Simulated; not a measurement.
Run report: Cu, single-point calculation

Cu (1 atom in the cell), computed with DFT LDA, scalar-relativistic, plane waves, PAW, no spin polarisation.

The structure derives from an entry of the Crystallography Open Database. Figures and captions count atoms from 1; the log counts them from 0 in places.

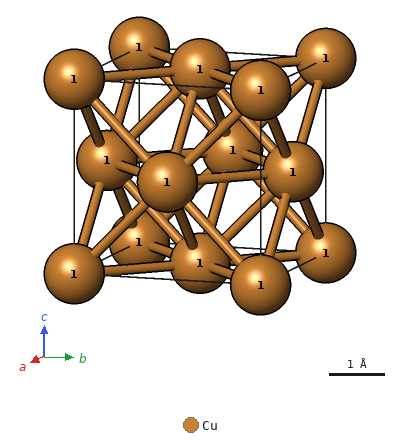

*The structure as given in the input (ball-and-stick view of the cell 4 times as large as that of the calculation, set on its symmetry axes, seen slightly off an axis; atoms are numbered from 1 in the order of the input). An atom can appear more than once, as a periodic image.*

Near neighbours in the periodic cell (some may lie outside the picture): Cu has 12 Cu at 2.56 Å.

The input
```yaml
crystal:
  lattice:
    - [0.0, 1.8075, 1.8075]
    - [1.8075, 0.0, 1.8075]
    - [1.8075, 1.8075, 0.0]
  atoms:
    - { symbol: Cu, position: [0.0, 0.0, 0.0] }
basis:
  ecutwfc: 420
kpoints:
  mp_grid: { grid: [8, 8, 8] }
hamiltonian:
  xc: lda
scf:
  occupations: { method: gaussian, width: 0.1 }
output:
  forces: true
  stress: true
  eigenvalues: true
```

Run on 2 threads of Intel Xeon @ 2.50GHz (Skylake/Cascade Lake), 32 GiB of memory available, shared host.

Command:
```bash
dft run input.yaml --threads 2 --pin off --max-ram 5120MiB --backend cpu --events-out ev --progress --plain --runs-dir out
```

The program's output
```
Engine: dft, x86_64-unknown-linux-gnu
Pseudopotentials: kind: paw
Pseudopotential: Cu, paw, valence charge 19, recommended cutoff 420 eV (normal), Cu.paw
Functional definition: SPW92
  exchange = slater_x
  correlation = pw_c
Crystal: 1 atoms, lattice volume = 11.810 Å³
Basis set: ecut = 420 eV, 259 PW (Γ)
Bands: 14, of which v1, the nominal top of the filled ones, is band 10 counted from 1 (9 counted from 0)
Symmetry: 48 space group operations
Space group: Fm-3m (ITA 225), of the structure as read, at distance tolerance 2.3e-5 Å
k-points: 29 of 512
Non-local potential: Cu, projectors of the file, l = 0: 3, l = 1: 2, l = 2: 3, l = 3: 1
PAW form: soft (Blöchl's): semilocal exchange-correlation on the pseudo side does not see the compensation charge
PAW frozen core: Cu, regenerated for the run's functional, and the local potential with it (the file was generated under x = pbe(κ = 0.804, μ = 0.2195149727645171), c = pbe(β = 0.06672455060314922))
PAW one-centre angular grid: Cu, 590 points (default); XC on 64 Gauss nodes
Initial density: superposition of atomic densities (neutral atoms: chi_scale 0, normalization atom), corrected by the library's trained network
Initial wavefunctions: pseudopotential atomic-orbital guess
Functional: x = slater, c = lda
SCF iter   1: F=—  HF=-6555.657970 eV  |F-HF|=—  |Δ(HF+E_count)|=         —  Δρ=2.21e-2  dr2=2.54e-2  ethr=1.77e-3  ⟨swp⟩=5.2  Hψ=2020  notcnv=0
preconditioner: auto → none  [insulator: Δε(μ)=0.234 eV  Ē_g=16.966 eV  σ=0.100 eV  W_gap=0.84  n_scr=0 (ndim 8)  ℏωp=35.8 eV  f_vac=0.000  D(μ)=0.66/eV (n_scr^D=8)  ε∞_Penn≈5.5]
SCF iter   2: F=—  HF=-6555.651432 eV  |F-HF|=—  |Δ(HF+E_count)|=   6.54e-3  Δρ=1.77e-3  dr2=2.88e-4  ethr=1.34e-4  ⟨swp⟩=2.8  Hψ=897  notcnv=0  defer=9
SCF iter   3: F=—  HF=-6555.651399 eV  |F-HF|=—  |Δ(HF+E_count)|=   3.37e-5  Δρ=1.37e-3  dr2=5.91e-5  ethr=1.52e-6  ⟨swp⟩=2.2  Hψ=604  notcnv=0  defer=9
SCF iter   4: F=—  HF=-6555.651432 eV  |F-HF|=—  |Δ(HF+E_count)|=   3.33e-5  Δρ=3.76e-5  dr2=9.37e-8  ethr=3.11e-7  ⟨swp⟩=1.1  Hψ=405  notcnv=0  defer=9
iter 5 did not close the SCF: its close was put off for the readings that it lacked (scf_convergence_deferred on its scf_iter line)
SCF iter   5: F=-6555.651432 eV  HF=-6555.651432 eV  |F-HF|=7.19e-11  |Δ(HF+E_count)|=   1.14e-7  Δρ=4.33e-6  dr2=7.06e-10  ethr=4.93e-10  ⟨swp⟩=2.2  Hψ=648  notcnv=0  defer=9
SCF iter   6: F=-6555.651432 eV  HF=-6555.651432 eV  |F-HF|=0.00e0  |Δ(HF+E_count)|=  1.07e-10  Δρ=2.75e-7  dr2=3.63e-12  ethr=3.72e-12  ⟨swp⟩=3.0  Hψ=1255  notcnv=0
SCF 1 converged in 6 iterations: F = -6555.651432 eV  dr2 = 3.63e-12
  greatest PAW one-centre occupation: 1.000 electrons in one spin orbital (limit 2), on the Cu atom at site 0 (counted from 0), in its partial waves of l = 0
SCF converged after 6 iterations
Free energy (F): -6555.651432 eV
Harris-Foulkes:  -6555.651432 eV  (|F-HF|=0.00e0)
Internal energy: -6555.648320 eV  (E = F + TS)
E sigma→0 (E₀):  -6555.649876 eV
Entropy (-TS):   -0.003112 eV (-3.112 meV/atom)
Fermi energy:    16.261331 eV
--- Per-component energies (eV) ---
  E_band       = -363.727553
  E_kinetic    = 300.495414
  E_local      = -4053.106834  (includes V_loc(G=0)·N_el)
  E_nonlocal   = 394.134558
  E_hartree    = 1781.165828
  E_xc         = -89.101025
  E_vxc        = -115.557597  (∫ρ·V_xc dr)
  E_paw        = -1593.232446  (= ΣΔE_a)
  E_vpaw       = -452.024824  (= ΣTr[D̂ρ^β])
  E_aug_tail   = 0.000220  (compensation charges beyond the density's cutoff)
  E_ewald      = -3296.453696
  E_core_change = 0.449660  (= ΣΔE_core)
  E_smearing   = -0.003112  (= −TS)
  E_closure    = 0.000000  (closes the sum)
  Σ components = -6555.651432   (vs F -6555.651432, Δ=0.00e0)
--- Forces (eV/Å), atoms counted from 1 ---
  atom   1  Cu     0.00000000    -0.00000000    -0.00000000
  max |Σ_I F_I| component: 3.29e-32 eV/Å
--- Stress (GPa, compression-positive) ---
      -11.685505       0.000000       0.000000
        0.000000     -11.685505       0.000000
        0.000000       0.000000     -11.685505
  P = ⅓ Tr σ = -11.6855 GPa (-116.855 kbar)
--- Band table (eV; the first three rows and the last of 29) ---
  k-point 0: bands = ["-95.4008", "-53.1548", "-53.1548", "-53.1548", "6.9107", "13.2976", "13.2976", "13.2976", "14.1473", "14.1473", "39.0454", "41.3311", "41.3311", "41.3311"]
  k-point 1: bands = ["-95.3986", "-53.1710", "-53.1572", "-53.1572", "7.4751", "13.1867", "13.3931", "13.3931", "14.1178", "14.1178", "35.0770", "39.5903", "40.1480", "40.1480"]
  k-point 2: bands = ["-95.3935", "-53.2101", "-53.1631", "-53.1631", "9.0363", "13.0414", "13.4599", "13.4599", "14.2299", "14.2299", "28.7242", "38.9059", "38.9184", "38.9184"]
  k-point 28: bands = ["-95.3817", "-53.2285", "-53.2285", "-53.1977", "12.1857", "12.7842", "12.7842", "14.1040", "14.8671", "22.4975", "22.4975", "24.6902", "24.9537", "44.4847"]
```

Summary

| quantity | value |
| --- | --- |
| outcome | converged |
| space group (tolerance 0.01 Å) | Fm-3m (225) |
| electrons treated | 19 |
| free energy | −6555.6514 eV |
| Fermi energy | 16.261 eV |
| gap on the k-point mesh | none (metallic) |
| pressure | −11.69 GPa |
| largest force (length of the vector) | under 0.001 eV/Å |
| wall time | 8.5 s (CPU time 4.7 s; the host was busy) |
| peak memory | 0.32 GiB |

Remarks

The cell is under a tension of 11.7 GPa at this level, so it is not at its equilibrium volume.
